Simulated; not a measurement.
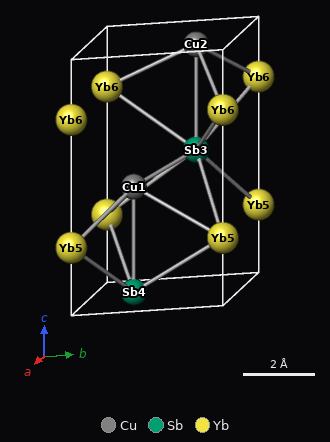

**Figure 1.** The starting structure (ball-and-stick view of the cell of the calculation, seen slightly off an axis; atoms are numbered from 1 in the order of the input). An atom can appear more than once, as a periodic image.

## Geometry relaxation of YbCuSb (part 1 of 3)

The run: geometry relaxation of YbCuSb (P6₃mc, 6 atoms in the cell). Method and program: DFT, PBE, plane waves, PAW, no spin polarisation.

The structure derives from a Materials Project entry. Figures and captions count atoms from 1; the log counts them from 0 in places.

The input:
```yaml
crystal:
  lattice:
    - [4.52162221, 0.0, 0.0]
    - [-2.2608111, 3.9158397, 0.0]
    - [0.0, 0.0, 7.47975487]
  atoms:
    - { symbol: Cu, position: [0.6666666667, 0.3333333333, 0.447669] }
    - { symbol: Cu, position: [0.3333333333, 0.6666666667, 0.947669] }
    - { symbol: Sb, position: [0.3333333333, 0.6666666667, 0.536139] }
    - { symbol: Sb, position: [0.6666666667, 0.3333333333, 0.036139] }
    - { symbol: Yb, position: [0.0, 0.0, 0.265192] }
    - { symbol: Yb, position: [0.0, 0.0, 0.765192] }
  symmetry: { detect: false }
basis:
  ecutwfc: 420
kpoints:
  mp_grid: { grid: [9, 9, 4] }
hamiltonian:
  xc: pbe
scf:
  occupations: { method: gaussian, width: 0.05 }
output:
  forces: true
  eigenvalues: true
  stress: true
relax:
  adjacent_minimum: "off"
  f_tol: 0.005
  max_steps: 80
  cell: { stress_tol: 0.05 }
```

Launched with:
```bash
dft run input.yaml --threads 8 --pin off --max-ram 14336MiB --backend cpu --events-out ev --progress --plain --runs-dir out
```

The program's output:
```
the start keeps a symmetry that the run doesn't impose, so 6 atoms are moved at random by 1.00e-2 Å, to let the relaxation leave a saddle point. relax.escape_saddle: false keeps them in place
Engine: dft, aarch64-unknown-linux-gnu
Pseudopotentials: kind: paw
Pseudopotential: Cu, paw, valence charge 19, recommended cutoff 420 eV (normal), Cu.paw
Pseudopotential: Sb, paw, valence charge 15, recommended cutoff 420 eV (normal), Sb.paw
Pseudopotential: Yb, paw, valence charge 24, recommended cutoff 420 eV (normal), Yb.paw
Functional definition: PBE
  parameter kappa = 0.804
  parameter beta = 0.06672455060314922
  exchange = pbe_x(kappa = kappa, mu = beta*pi^2/3)
  correlation = pbe_c(beta = beta)
Crystal: 6 atoms, lattice volume = 132.436 Å³
Basis set: ecut = 420 eV, 2575 PW (Γ), exchange–correlation on 64×64×100 points (8 copies of the dense FFT grid, shifted against one another)
Bands: 70, of which v1, the nominal top of the filled ones, is band 58 counted from 1 (57 counted from 0)
Symmetry: 1 space group operations
k-points: 163 of 324 (time reversal used)
Non-local potential: Cu, projectors of the file, l = 0: 3, l = 1: 2, l = 2: 3, l = 3: 1
Non-local potential: Sb, projectors of the file, l = 0: 2, l = 1: 2, l = 2: 2, l = 3: 2
Non-local potential: Yb, projectors of the file, l = 0: 3, l = 1: 2, l = 2: 2, l = 3: 3
PAW form: soft (Blöchl's): semilocal exchange-correlation on the pseudo side does not see the compensation charge
PAW one-centre angular grid: Cu, 590 points (default); XC on 64 Gauss nodes
PAW one-centre angular grid: Sb, 590 points (default); XC on 64 Gauss nodes
PAW one-centre angular grid: Yb, 590 points (default); XC on 64 Gauss nodes
Initial density: superposition of atomic densities (neutral atoms: chi_scale 0, normalization atom), corrected by the library's trained network
Initial wavefunctions: pseudopotential atomic-orbital guess
Functional: x = pbe(κ = 0.804, μ = 0.2195149727645171), c = pbe(β = 0.06672455060314922)
SCF iter   1: F=—  HF=-53813.241038 eV  |F-HF|=—  |Δ(HF+E_count)|=         —  Δρ=1.62e-2  dr2=3.37e-1  ethr=1.77e-3  ⟨swp⟩=5.7  Hψ=49013  notcnv=0  defer=51
preconditioner: auto → Resta (q_TF=auto, 2.669 Å⁻¹)  ε∞=6.1  [insulator: Δε(μ)=0.078 eV  Ē_g=13.956 eV  σ=0.050 eV  W_gap=0.60  n_scr=36 (ndim 8)  ℏωp=31.6 eV  f_vac=0.003  D(μ)=1.52/eV (n_scr^D=2)  ε∞_Penn≈6.1]
SCF iter   2: F=—  HF=-53813.201128 eV  |F-HF|=—  |Δ(HF+E_count)|=   3.99e-2  Δρ=4.03e-3  dr2=2.87e-2  ethr=2.90e-4  ⟨swp⟩=2.8  Hψ=16902  notcnv=0  defer=813
preconditioner: auto → Kerker (q_TF=auto, 2.669 Å⁻¹)  [metal: Δε(μ)=0.004 eV  Ē_g=13.903 eV  σ=0.050 eV  W_gap=0.05  n_scr=36 (ndim 8)  ℏωp=31.6 eV  f_vac=0.003  D(μ)=1.78/eV (n_scr^D=2)]
SCF iter   3: F=—  HF=-53813.194528 eV  |F-HF|=—  |Δ(HF+E_count)|=   6.60e-3  Δρ=1.77e-3  dr2=8.02e-3  ethr=2.48e-5  ⟨swp⟩=2.0  Hψ=18136  notcnv=0  defer=813
SCF iter   4: F=—  HF=-53813.192401 eV  |F-HF|=—  |Δ(HF+E_count)|=   2.13e-3  Δρ=4.38e-4  dr2=4.51e-4  ethr=6.92e-6  ⟨swp⟩=2.0  Hψ=16027  notcnv=0  defer=813
SCF iter   5: F=—  HF=-53813.192685 eV  |F-HF|=—  |Δ(HF+E_count)|=   2.84e-4  Δρ=4.20e-4  dr2=1.86e-4  ethr=3.89e-7  ⟨swp⟩=2.0  Hψ=19529  notcnv=0  defer=813
SCF iter   6: F=—  HF=-53813.192660 eV  |F-HF|=—  |Δ(HF+E_count)|=   2.47e-5  Δρ=2.59e-4  dr2=5.80e-5  ethr=1.61e-7  ⟨swp⟩=2.0  Hψ=18134  notcnv=0  defer=813
SCF iter   7: F=—  HF=-53813.192661 eV  |F-HF|=—  |Δ(HF+E_count)|=   5.04e-7  Δρ=9.18e-5  dr2=1.15e-5  ethr=5.00e-8  ⟨swp⟩=2.2  Hψ=19471  notcnv=0  defer=813
SCF iter   8: F=—  HF=-53813.192660 eV  |F-HF|=—  |Δ(HF+E_count)|=   5.20e-7  Δρ=4.22e-5  dr2=2.31e-6  ethr=9.93e-9  ⟨swp⟩=2.0  Hψ=17461  notcnv=0  defer=813
SCF iter   9: F=—  HF=-53813.192660 eV  |F-HF|=—  |Δ(HF+E_count)|=   1.89e-7  Δρ=8.45e-6  dr2=1.28e-7  ethr=1.99e-9  ⟨swp⟩=2.1  Hψ=14424  notcnv=0  defer=813
SCF iter  10: F=-53813.192660 eV  HF=-53813.192660 eV  |F-HF|=5.52e-9  |Δ(HF+E_count)|=   2.37e-8  Δρ=2.24e-6  dr2=6.94e-9  ethr=8.62e-11  ⟨swp⟩=11.9  Hψ=67311  notcnv=0
SCF 1 converged in 10 iterations: F = -53813.192660 eV  dr2 = 6.94e-9
  greatest PAW one-centre occupation: 1.000 electrons in one spin orbital (limit 2), on the Cu atom at site 1 (counted from 0), in its partial waves of l = 0
relax step   1: F+E_penalty+E_count = -53813.19265989 eV  Δ(F+E_penalty+E_count) = +0.000e0 eV  max|allowed force component| = 1.746e-1 eV/Å  Δτ_max = 0.0000 Å  P = +0.001 GPa  Ω = 132.436 Å³  (10 SCF iters, dr2 threshold 1.00e-7 eV, accepted)
Crystal: 6 atoms, lattice volume = 132.039 Å³
Basis set: ecut = 420 eV, 2597 PW (Γ), exchange–correlation on 64×64×100 points (8 copies of the dense FFT grid, shifted against one another)
Initial density: handed on by an earlier stage of this run
Initial wavefunctions: those handed on with the density
iter 1 solved again at ethr=1.99e-5 eV; its pass at ethr=3.10e-3 eV (dr2=2.31e-2 eV) is discarded
SCF iter   1: F=—  HF=-53813.210726 eV  |F-HF|=—  |Δ(HF+E_count)|=         —  Δρ=5.08e-3  dr2=2.24e-2  ethr=1.99e-5  ⟨swp⟩=2.9  Hψ=63598  notcnv=0
preconditioner: auto → Resta (q_TF=auto, 2.670 Å⁻¹)  ε∞=6.2  [insulator: Δε(μ)=0.061 eV  Ē_g=13.905 eV  σ=0.050 eV  W_gap=0.60  n_scr=36 (ndim 8)  ℏωp=31.7 eV  f_vac=0.000  D(μ)=1.78/eV (n_scr^D=2)  ε∞_Penn≈6.2]
SCF iter   2: F=—  HF=-53813.206705 eV  |F-HF|=—  |Δ(HF+E_count)|=   4.02e-3  Δρ=2.62e-3  dr2=6.07e-3  ethr=1.93e-5  ⟨swp⟩=1.0  Hψ=11420  notcnv=0
SCF iter   3: F=—  HF=-53813.206034 eV  |F-HF|=—  |Δ(HF+E_count)|=   6.71e-4  Δρ=4.94e-4  dr2=3.79e-4  ethr=5.23e-6  ⟨swp⟩=2.0  Hψ=22061  notcnv=0
SCF iter   4: F=—  HF=-53813.206023 eV  |F-HF|=—  |Δ(HF+E_count)|=   1.10e-5  Δρ=2.20e-4  dr2=8.21e-5  ethr=3.27e-7  ⟨swp⟩=2.1  Hψ=21340  notcnv=0
SCF iter   5: F=—  HF=-53813.206021 eV  |F-HF|=—  |Δ(HF+E_count)|=   1.62e-6  Δρ=1.22e-4  dr2=2.09e-5  ethr=7.08e-8  ⟨swp⟩=2.2  Hψ=20085  notcnv=0
SCF iter   6: F=—  HF=-53813.206021 eV  |F-HF|=—  |Δ(HF+E_count)|=   5.03e-7  Δρ=9.44e-5  dr2=8.52e-6  ethr=1.81e-8  ⟨swp⟩=2.6  Hψ=20849  notcnv=0
SCF iter   7: F=-53813.206019 eV  HF=-53813.206019 eV  |F-HF|=2.33e-7  |Δ(HF+E_count)|=   1.91e-6  Δρ=1.68e-5  dr2=3.83e-7  ethr=5.17e-10  ⟨swp⟩=8.1  Hψ=79893  notcnv=0
SCF 2 converged in 7 iterations: F = -53813.206019 eV  dr2 = 3.83e-7
  greatest PAW one-centre occupation: 1.000 electrons in one spin orbital (limit 2), on the Cu atom at site 0 (counted from 0), in its partial waves of l = 0
relax step   2: F+E_penalty+E_count = -53813.20601879 eV  Δ(F+E_penalty+E_count) = -1.336e-2 eV  max|allowed force component| = 1.633e-1 eV/Å  Δτ_max = 0.0523 Å  P = -0.124 GPa  Ω = 132.039 Å³  energy of the carried Pulay correction = +1.416e-4 eV  (7 SCF iters, dr2 threshold 6.00e-7 eV, accepted)
Crystal: 6 atoms, lattice volume = 132.006 Å³
Basis set: ecut = 420 eV, 2587 PW (Γ), exchange–correlation on 64×64×100 points (8 copies of the dense FFT grid, shifted against one another)
iter 1 solved again at ethr=2.75e-6 eV; its pass at ethr=3.10e-3 eV (dr2=3.18e-3 eV) is discarded
SCF iter   1: F=—  HF=-53813.214107 eV  |F-HF|=—  |Δ(HF+E_count)|=         —  Δρ=1.58e-3  dr2=3.07e-3  ethr=2.75e-6  ⟨swp⟩=3.0  Hψ=64310  notcnv=0
preconditioner: auto → Resta (q_TF=auto, 2.670 Å⁻¹)  ε∞=6.2  [insulator: Δε(μ)=0.061 eV  Ē_g=13.924 eV  σ=0.050 eV  W_gap=0.61  n_scr=36 (ndim 8)  ℏωp=31.7 eV  f_vac=0.000  D(μ)=1.82/eV (n_scr^D=2)  ε∞_Penn≈6.2]
SCF iter   2: F=—  HF=-53813.213551 eV  |F-HF|=—  |Δ(HF+E_count)|=   5.56e-4  Δρ=6.29e-4  dr2=4.46e-4  ethr=2.65e-6  ⟨swp⟩=2.2  Hψ=17004  notcnv=0
SCF iter   3: F=—  HF=-53813.213487 eV  |F-HF|=—  |Δ(HF+E_count)|=   6.40e-5  Δρ=2.55e-4  dr2=6.28e-5  ethr=3.85e-7  ⟨swp⟩=2.5  Hψ=20663  notcnv=0
SCF iter   4: F=—  HF=-53813.213486 eV  |F-HF|=—  |Δ(HF+E_count)|=   1.40e-6  Δρ=2.07e-4  dr2=3.53e-5  ethr=5.42e-8  ⟨swp⟩=2.6  Hψ=20492  notcnv=0
SCF iter   5: F=—  HF=-53813.213478 eV  |F-HF|=—  |Δ(HF+E_count)|=   8.14e-6  Δρ=3.13e-5  dr2=1.56e-6  ethr=3.04e-8  ⟨swp⟩=2.8  Hψ=19065  notcnv=0
SCF iter   6: F=-53813.213478 eV  HF=-53813.213478 eV  |F-HF|=2.65e-7  |Δ(HF+E_count)|=   5.56e-8  Δρ=1.79e-5  dr2=2.96e-7  ethr=5.17e-10  ⟨swp⟩=9.0  Hψ=71538  notcnv=0
SCF 3 converged in 6 iterations: F = -53813.213478 eV  dr2 = 2.96e-7
relax step   3: F+E_penalty+E_count = -53813.21347762 eV  Δ(F+E_penalty+E_count) = -7.459e-3 eV  max|allowed force component| = 4.630e-2 eV/Å  Δτ_max = 0.0240 Å  P = +0.017 GPa  Ω = 132.006 Å³  energy of the carried Pulay correction = +1.533e-4 eV  (6 SCF iters, dr2 threshold 6.00e-7 eV, accepted)
Crystal: 6 atoms, lattice volume = 132.615 Å³
iter 1 solved again at ethr=1.15e-5 eV; its pass at ethr=3.10e-3 eV (dr2=1.33e-2 eV) is discarded
SCF iter   1: F=—  HF=-53813.225915 eV  |F-HF|=—  |Δ(HF+E_count)|=         —  Δρ=4.75e-3  dr2=1.33e-2  ethr=1.15e-5  ⟨swp⟩=2.7  Hψ=61205  notcnv=0
preconditioner: auto → Resta (q_TF=auto, 2.668 Å⁻¹)  ε∞=6.1  [insulator: Δε(μ)=0.064 eV  Ē_g=13.930 eV  σ=0.050 eV  W_gap=0.63  n_scr=36 (ndim 8)  ℏωp=31.6 eV  f_vac=0.000  D(μ)=1.80/eV (n_scr^D=2)  ε∞_Penn≈6.1]
SCF iter   2: F=—  HF=-53813.222018 eV  |F-HF|=—  |Δ(HF+E_count)|=   3.90e-3  Δρ=2.63e-3  dr2=4.73e-3  ethr=1.15e-5  ⟨swp⟩=1.0  Hψ=11413  notcnv=0
SCF iter   3: F=—  HF=-53813.220914 eV  |F-HF|=—  |Δ(HF+E_count)|=   1.10e-3  Δρ=3.97e-4  dr2=2.34e-4  ethr=4.08e-6  ⟨swp⟩=2.1  Hψ=22409  notcnv=0
SCF iter   4: F=—  HF=-53813.220879 eV  |F-HF|=—  |Δ(HF+E_count)|=   3.53e-5  Δρ=2.00e-4  dr2=4.53e-5  ethr=2.02e-7  ⟨swp⟩=2.0  Hψ=20565  notcnv=0
SCF iter   5: F=—  HF=-53813.220844 eV  |F-HF|=—  |Δ(HF+E_count)|=   3.48e-5  Δρ=1.31e-4  dr2=1.49e-5  ethr=3.90e-8  ⟨swp⟩=2.0  Hψ=19875  notcnv=0
SCF iter   6: F=—  HF=-53813.220841 eV  |F-HF|=—  |Δ(HF+E_count)|=   2.84e-6  Δρ=4.91e-5  dr2=2.46e-6  ethr=1.29e-8  ⟨swp⟩=2.7  Hψ=19138  notcnv=0
SCF iter   7: F=—  HF=-53813.220841 eV  |F-HF|=—  |Δ(HF+E_count)|=   4.38e-7  Δρ=1.20e-5  dr2=2.13e-7  ethr=2.12e-9  ⟨swp⟩=2.1  Hψ=16987  notcnv=0
SCF iter   8: F=-53813.220841 eV  HF=-53813.220841 eV  |F-HF|=2.15e-8  |Δ(HF+E_count)|=   4.05e-8  Δρ=6.20e-6  dr2=3.75e-8  ethr=1.78e-10  ⟨swp⟩=6.7  Hψ=54764  notcnv=0
SCF 4 converged in 8 iterations: F = -53813.220841 eV  dr2 = 3.75e-8
relax step   4: F+E_penalty+E_count = -53813.22084081 eV  Δ(F+E_penalty+E_count) = -7.363e-3 eV  max|allowed force component| = 1.567e-2 eV/Å  Δτ_max = 0.0565 Å  P = +0.051 GPa  Ω = 132.615 Å³  energy of the carried Pulay correction = -6.361e-5 eV  (8 SCF iters, dr2 threshold 2.06e-7 eV, accepted)
Crystal: 6 atoms, lattice volume = 133.447 Å³
Basis set: ecut = 420 eV, 2623 PW (Γ), exchange–correlation on 64×64×100 points (8 copies of the dense FFT grid, shifted against one another)
iter 1 solved again at ethr=9.00e-6 eV; its pass at ethr=3.10e-3 eV (dr2=1.04e-2 eV) is discarded
SCF iter   1: F=—  HF=-53813.227872 eV  |F-HF|=—  |Δ(HF+E_count)|=         —  Δρ=4.00e-3  dr2=1.03e-2  ethr=9.00e-6  ⟨swp⟩=2.6  Hψ=63357  notcnv=0
preconditioner: auto → Resta (q_TF=auto, 2.665 Å⁻¹)  ε∞=6.1  [insulator: Δε(μ)=0.062 eV  Ē_g=13.932 eV  σ=0.050 eV  W_gap=0.60  n_scr=36 (ndim 8)  ℏωp=31.5 eV  f_vac=0.000  D(μ)=1.72/eV (n_scr^D=2)  ε∞_Penn≈6.1]
SCF iter   2: F=—  HF=-53813.224959 eV  |F-HF|=—  |Δ(HF+E_count)|=   2.91e-3  Δρ=2.24e-3  dr2=3.77e-3  ethr=8.84e-6  ⟨swp⟩=1.0  Hψ=11420  notcnv=0
SCF iter   3: F=—  HF=-53813.224153 eV  |F-HF|=—  |Δ(HF+E_count)|=   8.06e-4  Δρ=3.61e-4  dr2=1.94e-4  ethr=3.25e-6  ⟨swp⟩=2.1  Hψ=20504  notcnv=0
SCF iter   4: F=—  HF=-53813.224117 eV  |F-HF|=—  |Δ(HF+E_count)|=   3.58e-5  Δρ=2.02e-4  dr2=4.21e-5  ethr=1.67e-7  ⟨swp⟩=2.5  Hψ=20883  notcnv=0
SCF iter   5: F=—  HF=-53813.224096 eV  |F-HF|=—  |Δ(HF+E_count)|=   2.13e-5  Δρ=1.65e-4  dr2=2.41e-5  ethr=3.63e-8  ⟨swp⟩=2.5  Hψ=20669  notcnv=0
SCF iter   6: F=—  HF=-53813.224091 eV  |F-HF|=—  |Δ(HF+E_count)|=   4.93e-6  Δρ=3.83e-5  dr2=1.81e-6  ethr=2.08e-8  ⟨swp⟩=2.0  Hψ=17919  notcnv=0
SCF iter   7: F=—  HF=-53813.224091 eV  |F-HF|=—  |Δ(HF+E_count)|=   1.85e-7  Δρ=1.17e-5  dr2=1.78e-7  ethr=1.56e-9  ⟨swp⟩=2.7  Hψ=19575  notcnv=0
SCF iter   8: F=-53813.224091 eV  HF=-53813.224091 eV  |F-HF|=2.35e-8  |Δ(HF+E_count)|=   1.18e-9  Δρ=5.48e-6  dr2=2.78e-8  ethr=1.34e-10  ⟨swp⟩=7.9  Hψ=66720  notcnv=0
SCF 5 converged in 8 iterations: F = -53813.224091 eV  dr2 = 2.78e-8
relax step   5: F+E_penalty+E_count = -53813.22409086 eV  Δ(F+E_penalty+E_count) = -3.250e-3 eV  max|allowed force component| = 1.940e-2 eV/Å  Δτ_max = 0.0444 Å  P = +0.101 GPa  Ω = 133.447 Å³  energy of the carried Pulay correction = -3.586e-4 eV  (8 SCF iters, dr2 threshold 1.55e-7 eV, accepted)
Crystal: 6 atoms, lattice volume = 134.191 Å³
iter 1 solved again at ethr=6.45e-6 eV; its pass at ethr=3.10e-3 eV (dr2=7.49e-3 eV) is discarded
```

Timing: the run behind this (6 atoms in its input) took 5.2 min on 8 threads of Arm Neoverse V1, with a peak memory of 1.5 GiB. The host was shared, so the time is rough. The program was a development build.
